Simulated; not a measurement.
# MgF2 (P4_2/mnm): Se_F, q = −1, part 2 of 2

One charge state (−1) of a substitutional impurity in MgF2 (P4_2/mnm), run in a cell of 72 host atoms with 1 F taken out and 1 Se put in.

Plane-wave PAW DFT, PBEsol; relaxation and single points of a defect supercell at fixed charge in a uniform background.

So far: The structure; Relaxation, PBEsol.

### 3. Single point on the relaxed structure

Level of this step: plane-wave PAW DFT, PBEsol; single point of a charged defect supercell on the structure relaxed with PBEsol; PAW set soft_1.

The relaxed structure is kept and the sampling changed to a 2×2×2 shifted mesh. This run also reports how far each state near the gap is spread.

The sampling is now a 2×2×2 shifted mesh.

qm1.point/input.yaml

```yaml
crystal:
  checkpoint: "../qm1.relax.run"
  host: checkpoint
total_charge: -1
basis:
  ecutwfc: 420
  xc_grid: 2
hamiltonian:
  xc: pbesol
  pseudopotentials: { kind: paw, paw: { folder: soft_1 }, xc_functional: pbe }
kpoints:
  mp_grid: { grid: [2, 2, 2], shift: [0.5, 0.5, 0.5] }
scf:
  occupations: { method: fermi_dirac, width: 0.01 }
  max_iter: 60
output:
  forces: true
  eigenvalues: true
  charged_corrections:
    epsilon: [2.03, 2.03, 2.06]
    static_epsilon: [5.73, 5.73, 4.84]
    defect_position: [0.401731, 0.598269, 0.5]
  eigenstates: { localisation: true }
  populations: true
  band_densities: [{ bands: [v1, v1] }, { bands: [c1, c1] }]
  write_density: true
  write_potential: true
  volumetric_format: npy
checkpoint:
  read: "../qm1.relax.run"
  write: "../qm1.point.run"
  compress: false
  write_wavefunctions: false
  write_every: 100000
```

Started as:

```bash
> dft run input.yaml --threads 4 --pin off --max-ram 15073MiB --backend cpu --events-out ev --progress --plain --runs-dir out
```

Numbers of over 12 decimals in the logs are rounded to 6 here.

The log of the run:

```text
[...]
crystal.checkpoint: the structure is that of <dir>, a `relax` run, at its step 9: its result, under pbesol at a charge of -1 e; 72 atoms read, 0 with a starting moment; crystal.structure_sha256 for this input is
[...]
Crystal: 72 atoms, lattice volume = 791.292 Å³
Basis set: ecut = 420 eV, 15483 PW (Γ), exchange–correlation on 128×128×128 points (8 copies of the dense FFT grid, shifted against one another)
Bands: 365, of which v1, the nominal top of the filled ones, is band 293 counted from 1 (292 counted from 0)
Symmetry: 1 space group operations
[...]
k-points: 4 of 8 (time reversal used)
[...]
SCF iter   4: F=-89043.304760 eV  HF=-89043.304760 eV  |F-HF|=1.76e-9  |Δ(HF+E_count)|=   1.71e-8  Δρ=9.43e-7  dr2=4.86e-9  ethr=1.71e-11  ⟨swp⟩=10.5  Hψ=9168  notcnv=0
SCF 1 converged in 4 iterations: F = -89043.304760 eV  dr2 = 4.86e-9
[...]
SCF converged after 4 iterations
Free energy (F): -89043.304760 eV
[...]
Internal energy: -89043.304760 eV  (E = F + TS)
E sigma→0 (E₀):  -89043.304760 eV
Fermi energy:    7.980678 eV
[...]
--- Forces (eV/Å), atoms counted from 1 ---
  atom   1  Mg    -0.00864519    -0.01030497     0.00290726
  atom   2  Mg     0.00569403     0.00336972     0.00066569
  [... 19 atoms left out ...]
  atom  22  F      0.00541298    -0.00301115    -0.00138122
  [... 2 atoms left out ...]
  atom  25  Mg     0.00259956     0.00566764    -0.00019164
  [... 1 atom left out ...]
  atom  27  F      0.00083457    -0.00618616    -0.00278561
  atom  28  Se     0.00808569     0.00151175    -0.00044383
  [... 4 atoms left out ...]
  atom  33  F      0.00100633    -0.00489871     0.00328564
  [... 14 atoms left out ...]
  atom  48  F      0.00316105    -0.00146593     0.00017040
  [... 13 atoms left out ...]
  atom  62  Mg    -0.00725223     0.00041182     0.00045413
  [... 2 atoms left out ...]
  atom  65  F      0.00218087    -0.00222016    -0.00009724
  [... 2 atoms left out ...]
  atom  68  Mg    -0.00668826     0.00232662    -0.00178694
  [... 2 atoms left out ...]
  atom  71  F      0.00261104    -0.00131672     0.00074666
  [... 1 atom left out ...]
  max |Σ_I F_I| component: 2.44e-5 eV/Å
[...]
F Makov-Payne    = n/a  (the rows are of the electrons' constant alone; dft place-levels tells what screens the charge)
[...]
--- Band table (eV) ---
[...]
[... further k-points left out ...]
--- Löwdin populations: 72 sites ---
  site symbol       q [e]
     0     Mg      8.3493
     1     Mg      8.3464
  [... 19 atoms left out ...]
    21      F      7.7788
  [... 2 atoms left out ...]
    24     Mg      8.4064
  [... 1 atom left out ...]
    26      F      7.7782
    27     Se     17.3013
  [... 4 atoms left out ...]
    32      F      7.7782
  [... 14 atoms left out ...]
    47      F      7.7811
  [... 13 atoms left out ...]
    61     Mg      8.4082
  [... 2 atoms left out ...]
    64      F      7.7780
  [... 2 atoms left out ...]
    67     Mg      8.4082
  [... 2 atoms left out ...]
    70      F      7.7780
  [... 1 atom left out ...]
  spilling = 0.004375 (of n_electrons = 586.000000)
--- Band densities, each state counted as filled ---
  window                                       electrons  max residual (eV)  cut levels
  bands: [v1, v1]                               2.000000             1.2e-9           0
  bands: [c1, c1]                               2.000000             1.0e-4           0
```

The job ended after 87 s (4 threads of Arm Neoverse V1, shared host; peak memory 5 GiB).

In the SCF lines HF is the Harris–Foulkes energy and dr2 the Hartree energy of the density residual, in eV; the loop may stop once dr2 is under the threshold and the program's other checks hold. Hψ counts applications of the Hamiltonian.

Under PBEsol at a 2×2×2 shifted mesh the largest force component on this structure is 0.01 eV/Å.

States next to the filling edge at the first k-point, on the run's own zero (eigenstates.tsv). The participation number counts the atoms that a state is spread over, of 72; bands count from 0.

| spin | band | energy (eV) | occupation | participation | largest share on | share |
| --- | --- | --- | --- | --- | --- | --- |
| both | 287 | 2.223 | 2.00 | 20.0 | F29 | 0.13 |
| both | 288 | 2.240 | 2.00 | 16.9 | F15 | 0.11 |
| both | 289 | 2.370 | 2.00 | 23.4 | F9 | 0.09 |
| both | 290 | 5.469 | 2.00 | 3.0 | Se28 | 0.56 |
| both | 291 | 5.833 | 2.00 | 2.4 | Se28 | 0.64 |
| both | 292 | 5.929 | 2.00 | 2.4 | Se28 | 0.64 |
| both | 293 | 10.041 | 0.00 | 69.7 | F57 | 0.02 |
| both | 294 | 11.202 | 0.00 | 56.6 | F6 | 0.04 |
| both | 295 | 11.312 | 0.00 | 59.4 | F70 | 0.03 |
| both | 296 | 11.361 | 0.00 | 63.5 | F63 | 0.03 |
| both | 297 | 12.163 | 0.00 | 52.4 | F18 | 0.04 |

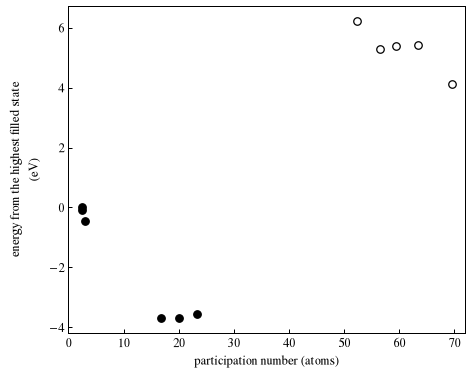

States next to the filling edge at the first k-point: energy against spread. Filled marks are occupied, open marks empty.

Under PBEsol at the first k-point of a 2×2×2 shifted mesh, the highest filled state is spread over 2 of 72 atoms, and the lowest empty one, 4.11 eV above it, is spread over 70 of 72 atoms.

Valence electrons by atom (Löwdin), nearest atoms first, with the excess over far atoms of the same element, which can also hold differences between inequivalent host sites (the log counts sites from 0):

| atom | distance from the centre (Å) | electrons | excess |
| --- | --- | --- | --- |
| Se28 | 0.80 | 17.301 | - |
| Mg62 | 2.17 | 8.408 | 0.061 |
| Mg68 | 2.18 | 8.408 | 0.061 |
| Mg25 | 2.32 | 8.406 | 0.059 |
| F48 | 2.70 | 7.781 | 0.003 |
| F65 | 2.85 | 7.778 | 0.000 |
| F71 | 2.86 | 7.778 | 0.000 |
| F27 | 2.91 | 7.778 | 0.001 |

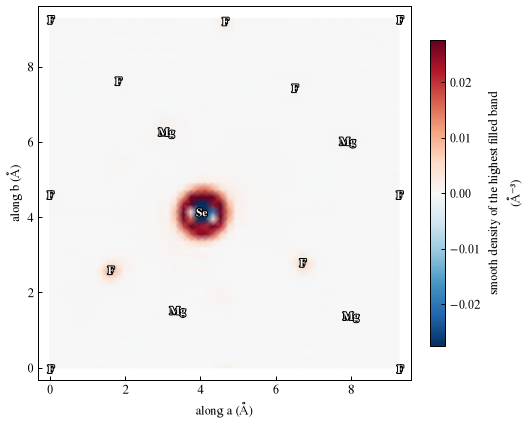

Smooth density of the highest filled band in the ab plane at fractional z = 0.500, through the centre, with atoms of Mg and F and Se within 0.45 Å of it.

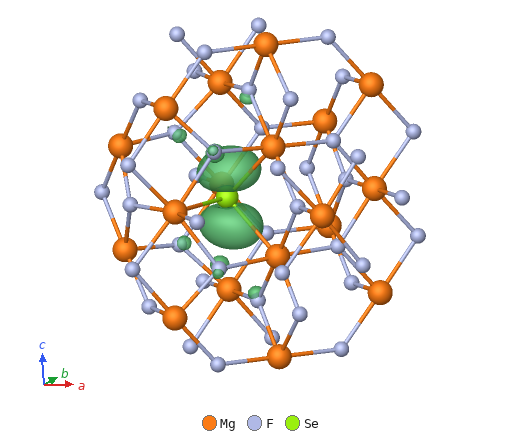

Surfaces of smooth density of the highest filled band = ±0.1 Å⁻³, which hold about 50 % of the integral of its size. The two colours are the two signs. Atoms within 5.5 Å of the centre are drawn.

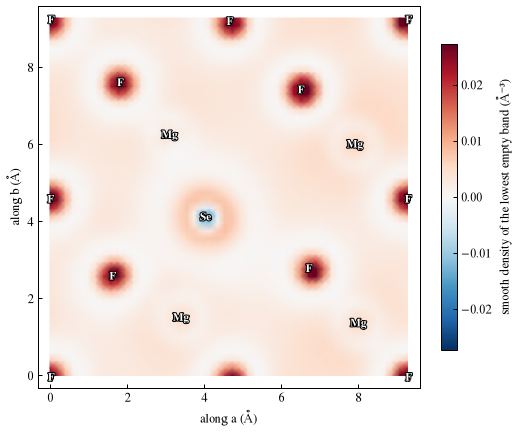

Smooth density of the lowest empty band in the ab plane at fractional z = 0.500, through the centre, with atoms of Mg and F and Se within 0.45 Å of it.

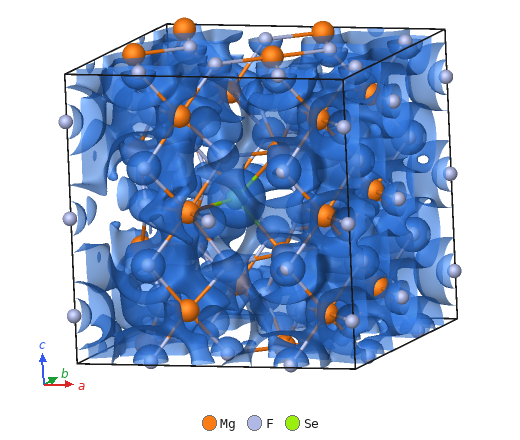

Surfaces of smooth density of the lowest empty band = ±0.003 Å⁻³, which hold about 50 % of the integral of its size. The two colours are the two signs. Bonds to atoms that aren't drawn are left out.

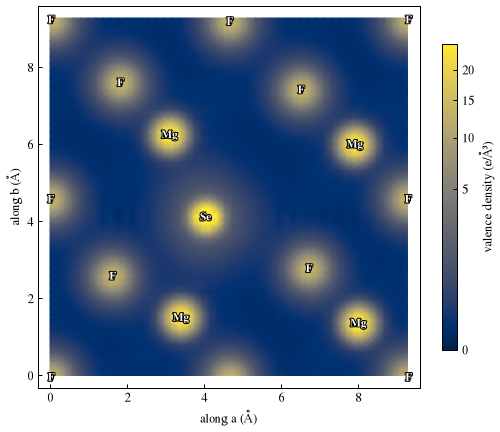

Valence density in the ab plane at fractional z = 0.500, through the centre, with atoms of Mg and F and Se within 0.45 Å of it. It is the smooth field of the valence electrons, not physical close to the nuclei. The colour scale is stretched toward low values.

From the caveats of place-levels on the PBEsol run of this state at a 2×2×2 shifted mesh, each cut to its opening words:

- charge −1: its alignment with the host at atomic sites is doubtful: the mean over the far sites moves by +0.0517 eV from their farther parts to their nearer, more than [...]
- charge −1: its displacements don't fall off away from the defect: farther atoms stand 0.078 Å off the host's places

### 4. What came out

| Item | Value |
| --- | --- |
| charge | −1 |
| total moment | none, the run has no spin polarisation |
| energy gained in the first finished relaxation of this state as set up | 5.29 eV, from the randomly displaced start |
| largest displacement from the ideal sites | 0.80 Å |
| neighbours of Se28 | Mg 2.34, Mg 2.41, Mg 2.41, Mg 2.69, F 2.84, F 2.84, F 2.88, F 2.89, F 2.89 Å |
| correction by place-levels, image charge and alignment (PBEsol) | 0.07 eV |
| move of Se28 off its site | 0.80 Å |
| highest filled state at the first k-point | spread over 2 of 72 atoms |
| lowest empty state at the first k-point | 4.11 eV above it, spread over 70 of 72 atoms |

In words: At charge −1 the cell relaxes by 5.29 eV from its start (a figure that depends in part on that start) in its first finished relaxation; after the last one (PBEsol) atoms stand up to 0.80 Å from the ideal sites; at the first k-point the highest filled state is spread over 2 of 72 atoms and the lowest empty one lies 4.11 eV above it. place-levels (PBEsol) holds charge −1 at 0 μB, and puts (0/−1) at 3.97 eV above the valence top, with a gap of 6.89 eV. The energy fell by 5.292 eV from the randomly displaced start; against the sites as typed, Se28 ends farthest off, by 0.80 Å, once the mean shift is taken out. Se28 ends 0.80 Å from where it was put, so the defect's name tells the start alone. Against a neutral run at the same places, place-levels reads the difference in charge as narrow (1.32 Å where it is widest against the cell, wide from 1.59 Å); the carrier so read can be that of either run. Limits: PBEsol makes the gap too small and tends to spread out bound carriers.

[Logs are printed without paths, hosts, clocks, repeated set-up lines and the standing remarks that a program may print on its own settings, such as how far it seeks lower states.]

[Hosts, paths, dates, database ids (printed as entryN), source tags and the programs' standing remarks are cut or masked in the printed files.]

[A defect's name tells the site on which it was built; relaxed atoms can leave that site.]

[For some hosts the program warned that the k-mesh of the response run may be too coarse for force constants and the static dielectric constant; such warnings are not shown here.]
